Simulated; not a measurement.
# Scripting the levels of C_Sn in BaSnF6

Aim: charge states, host run and transition levels of C_Sn in BaSnF6 from one script on the program's Python interface. The model is a cell of 64 host atoms with 1 Sn taken out and 1 C put in.

Main program and level: unnamed code; plane-wave PAW DFT, PBEsol; Python script: charge states of a defect supercell, host, and levels with image-charge correction and alignment.

**1. Starting point**

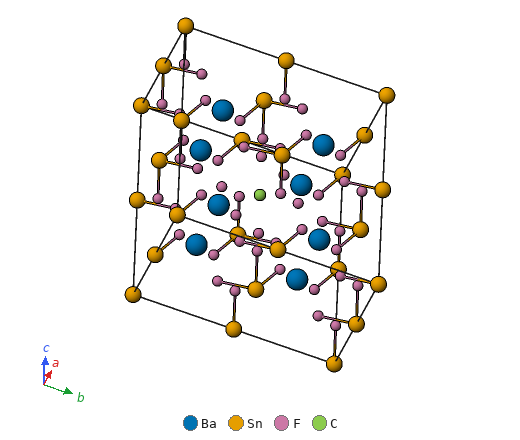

The cell as given, from a free direction (barium blue, tin orange, fluorine pink, carbon green). Bonds to atoms that aren't drawn are left out. Some periodic images of atoms are drawn too.

The cell holds 64 atoms: 8 Ba, 7 Sn, 48 F and 1 C. Cell: a = 9.874 Å, b = 9.874 Å, c = 9.874 Å, α = 97.5°, β = 97.5°, γ = 97.5°. It derives from BaSnF6 (space group R-3). Nearest the centre at fractional (0.750, 0.750, 0.750): C58 at 0.00 Å, F61 at 1.98 Å, F63 at 1.98 Å, F62 at 1.98 Å, F59 at 1.98 Å, F60 at 1.98 Å, F64 at 1.98 Å, F52 at 3.65 Å.

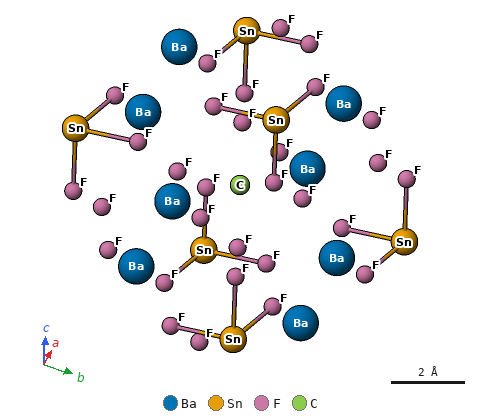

The atoms within 5 Å of the centre.

Structure file:

```xyz
64
Lattice="7.4210 4.2845 4.9054 -7.4210 4.2845 4.9054 0.0000 -8.5691 4.9054" Properties=species:S:1:pos:R:3 pbc="T T T"
Ba    0.0000    0.0000    0.0000
Sn    0.0000    0.0000    3.6791
F     0.3280   -1.5173    2.4463
F     1.1500    1.0427    2.4463
F     1.4780   -0.4746    4.9118
F    -1.1500   -1.0427    4.9118
F    -0.3280    1.5173    4.9118
F    -1.4780    0.4746    2.4463
Ba    0.0000   -4.2845    2.4527
Sn    0.0000   -4.2845    6.1318
F     0.3280   -5.8018    4.8990
F     1.1500   -3.2418    4.8990
F     1.4780   -4.7591    7.3646
F    -1.1500   -5.3272    7.3646
F    -0.3280   -2.7673    7.3646
F    -1.4780   -3.8100    4.8990
Ba   -3.7105    2.1423    2.4527
Sn   -3.7105    2.1423    6.1318
F    -3.3825    0.6250    4.8990
F    -2.5605    3.1850    4.8990
F    -2.2325    1.6677    7.3646
F    -4.8605    1.0996    7.3646
F    -4.0385    3.6596    7.3646
F    -5.1885    2.6168    4.8990
Ba   -3.7105   -2.1423    4.9054
Sn   -3.7105   -2.1423    8.5845
F    -3.3825   -3.6596    7.3518
F    -2.5605   -1.0996    7.3518
F    -2.2325   -2.6168    9.8173
F    -4.8605   -3.1850    9.8173
F    -4.0385   -0.6250    9.8173
F    -5.1885   -1.6677    7.3518
Ba    3.7105    2.1423    2.4527
Sn    3.7105    2.1423    6.1318
F     4.0385    0.6250    4.8990
F     4.8605    3.1850    4.8990
F     5.1885    1.6677    7.3646
F     2.5605    1.0996    7.3646
F     3.3825    3.6596    7.3646
F     2.2325    2.6168    4.8990
Ba    3.7105   -2.1423    4.9054
Sn    3.7105   -2.1423    8.5845
F     4.0385   -3.6596    7.3518
F     4.8605   -1.0996    7.3518
F     5.1885   -2.6168    9.8173
F     2.5605   -3.1850    9.8173
F     3.3825   -0.6250    9.8173
F     2.2325   -1.6677    7.3518
Ba    0.0000    4.2845    4.9054
Sn    0.0000    4.2845    8.5845
F     0.3280    2.7673    7.3518
F     1.1500    5.3272    7.3518
F     1.4780    3.8100    9.8173
F    -1.1500    3.2418    9.8173
F    -0.3280    5.8018    9.8173
F    -1.4780    4.7591    7.3518
Ba    0.0000    0.0000    7.3582
C     0.0000    0.0000   11.0372
F     0.3280   -1.5173    9.8045
F     1.1500    1.0427    9.8045
F     1.4780   -0.4746   12.2700
F    -1.1500   -1.0427   12.2700
F    -0.3280    1.5173   12.2700
F    -1.4780    0.4746    9.8045
```

Known beforehand: the electronic dielectric constant, (2.44, 2.44, 2.55), and the static one, (10.54, 10.54, 10.08), computed on the host (DFPT, PBEsol).

The cell's shortest repeat is 9.9 Å.

**2. The script**

The script is meant to run each charge state in one cell with one kind of occupations, so that the energies compare, and then the host's unit cell on the matching mesh, with a search for its band edges. The last call forms corrections, levels and formation energies from the saved runs.

run.py

```python
import dft as az
from dft.input_file.blocks import ChemicalPotentialInput, HostRunInput, PlaceLevelsInput

# C_Sn in BaSnF6
STATES = [(-1, 1), (0, None), (1, 1)]  # charge, total moment
EPSILON, STATIC = (2.44, 2.44, 2.55), (10.54, 10.54, 10.08)

host = (
    az.Lattice.of((3.71051528, 2.14226698, 2.45272063), (-3.71051528, 2.14226698, 2.45272063), (0.0, -4.28453401, 2.45272058))
    .atom("Ba", (0.0, 0.0, 0.0))
    .atom("Sn", (0.5, 0.5, 0.5))
    .atom("F", (0.25862019, 0.17021854, 0.56854978))
    .atom("F", (0.56854978, 0.25862019, 0.17021854))
    .atom("F", (0.82978146, 0.43145022, 0.74137981))
    .atom("F", (0.43145022, 0.74137981, 0.82978146))
    .atom("F", (0.74137981, 0.82978146, 0.43145022))
    .atom("F", (0.17021854, 0.56854978, 0.25862019))
)
defect = (
    host.supercell(2, 2, 2)
    .substitution("C", at=(0.5, 0.5, 0.5), cell=(1, 1, 1))
)


def settings(calculation):
    return calculation.functional("pbesol").basis(420, xc_grid=2, grid_basis="typed")


runs = []
for charge, moment in STATES:
    name = f"q{charge:+d}_m{moment}.run"
    state = settings(defect.calculation()).kpoints(1, 1, 1, shift=(0.25, 0.25, 0.25)).occupations("fermi_dirac", width=0.01)
    state = state.charge(charge).scf(max_iterations=80)
    if moment is not None:
        state = state.spin("collinear", total=moment, lock="hard")
    state = state.charged_corrections(epsilon=EPSILON, static_epsilon=STATIC, defect_position=(0.75, 0.75, 0.75)).forces()
    state = state.relax(force_tolerance=0.02, max_steps=80, displacement_amplitude=0.05, displacement_seed=7343)
    try:
        outcome = state.band_table().checkpoint(write=name).run(threads=8, pin="off", max_ram="13800MiB")
    except (az.NonConvergedError, az.RefusalError) as failure:
        print(f"{name}: {type(failure).__name__}: {str(failure)[:300]}")
        continue
    report = outcome.report
    runs.append(name)
    print(f"{name}: F = {report['free_energy_ev']:.4f} eV, moment {report['magnetization_mub']:.3f}, {report['n_iterations']} iterations in the last SCF")

bulk = settings(host.calculation()).kpoints(2, 2, 2, shift=(0.25, 0.25, 0.25), path=["VBM", "CBM"], intervals=1).occupations("fixed").scf(self_checks="high").forces()
bulk = bulk.relax(force_tolerance=0.02)
outcome = bulk.basis(precision="f64").checkpoint(write="host.run").run(threads=8, pin="off", max_ram="13800MiB")
print(f"bulk: F = {outcome.report['free_energy_ev']:.4f} eV, band edges {outcome.report['band_edges_ev']}")

potentials = {
    "Sn": ChemicalPotentialInput(energy=-5949.75239, dataset="<sha256 of the dataset>"),  # alpha-Sn (diamond)
    "C": ChemicalPotentialInput(energy=-246.66794, dataset="<sha256 of the dataset>"),  # diamond
}
levels = az.place_levels(PlaceLevelsInput(host=HostRunInput(run="host.run"), states=runs, chemical_potentials=potentials))
for level in levels.record.defects[0].levels:
    print(f"({level.upper_charge:+d}/{level.lower_charge:+d}) at {level.above_valence_ev:.3f} eV above the valence edge")
print(levels)
```

The run is started by

```bash
$ python run.py
```

Numbers of over 12 decimals in the logs are rounded to 6 here.

Output:

```text
[... repeated set-up lines and file paths are left out, and long positions are rounded to six places ...]
q-1_m1.run: F = -127266.6427 eV, moment 1.000, 7 iterations in the last SCF
q+0_mNone.run: F = -127275.3786 eV, moment 0.000, 7 iterations in the last SCF
q+1_m1.run: F = -127279.6674 eV, moment 1.000, 8 iterations in the last SCF
bulk: F = -16622.9912 eV, band edges [3.283937, 9.067861]
(+1/+0) at 1.085 eV above the valence edge
(+0/-1) at 5.897 eV above the valence edge
(+1/0) 1.085 eV above the valence edge, 4.163 eV under the conduction edge
(0/-1) 5.897 eV above the valence edge, in the conduction band
formation energy of charge +1: +4.382 eV with the Fermi level at the valence edge
formation energy of charge 0: +5.467 eV with the Fermi level at the valence edge
formation energy of charge -1: +11.364 eV with the Fermi level at the valence edge
  edges by pbesol, gap 5.248 eV; the host is sampled to repeats of 14.84 Å
  the defect's cells are sampled to repeats of 14.84 Å, like sampling
  charge +1: -127279.7653 eV with its correction of -0.098 eV, at epsilon [10.54, 10.54, 10.08], aligned at sites: -0.2995 eV, mean over 25 atomic sites at or beyond 4.94 Å from the defect at [0.7500, 0.7500, 0.7500], with +0.069309 for the charge's moments [...]
  charge 0: +0.000 eV for its dipole among its images, +0.414 omitted
  charge -1: -127266.1801 eV with its correction of +0.463 eV, at epsilon [10.54, 10.54, 10.08], aligned at sites: -0.2610 eV, mean over 25 atomic sites at or beyond 4.94 Å from the defect at [0.7500, 0.7500, 0.7500], with +0.000000 for the charge's moments [...]
  of states[2] (q+1_m1.run): how wide its charge is, is not read beside other atoms or cores, and a band state would take no correction. [...]
  of states[1] (q+0_mNone.run): the far atoms show a dipole or second moment of the defect's charge, for which the correction takes or leaves out 0.414 eV: further moments aren't read, and the relaxed atoms' own pattern can pass for one, so compare a larger [...]
  of states[0] (q-1_m1.run): how wide its charge is, is not read beside other atoms or cores, and a band state would take no correction. [...]
```

Run time: 19 min. Hardware: 8 threads of Arm Neoverse V2, shared host; peak memory 0.69 GiB.

Formation energy by charge state (elemental references; gap 5.25 eV):

| charge | at valence top (eV) | at conduction bottom (eV) |
| --- | --- | --- |
| +1 | 4.38 | 9.63 |
| 0 | 5.47 | 5.47 |
| −1 | 11.36 | 6.12 |

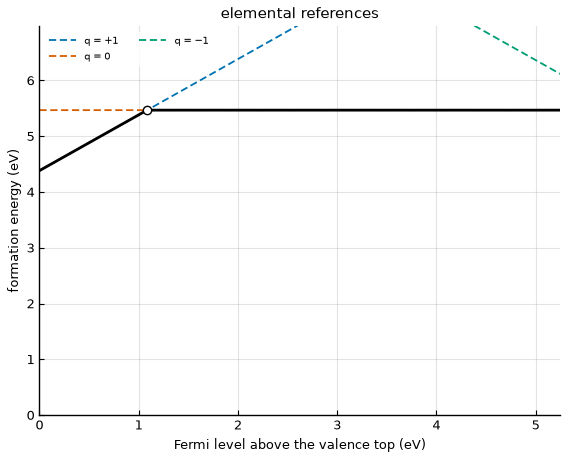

Formation energy against Fermi level; the thick line follows the lowest charge state and circles mark the transition levels.

The lowest state changes at 1.08 eV (+1/0) above the valence top.

**3. Summary of results**

```yaml
gap_of_the_host: 5.25 eV
level_plus_1_over_0: 1.08 eV from the valence top
level_0_minus_1: 5.90 eV from the valence top, at or inside a band
```

Between neighbouring charges the script places (+1/0) at 1.08 eV above the valence top, in a gap of 5.25 eV. (0/−1) falls at or inside a band, where the carrier may not be bound to the defect. The image-charge corrections reach 0.46 eV. The edges that the host run prints, 5.78 eV apart, are those of its mesh; the gap comes from the search along the path. The program calls the alignment of potentials doubtful for this cell, and part of the corrections rests on it. Only the listed charges were run, so further levels can't show. Keep in mind: one k-point off the zone centre stands for the whole zone; PBEsol makes the gap too small and tends to spread out bound carriers; where a gas molecule sets a chemical potential or the host's formation energy, its binding is uncorrected; spin–orbit coupling, which can matter with heavy atoms, is left out.

[Logs are printed without paths, hosts, clocks, repeated set-up lines and the standing remarks that a program may print on its own settings, such as how far it seeks lower states.]

[Hosts, paths, dates, database ids (printed as entryN), source tags and the programs' standing remarks are cut or masked in the printed files.]

[For some hosts the program warned that the k-mesh of the response run may be too coarse for force constants and the static dielectric constant; such warnings are not shown here.]
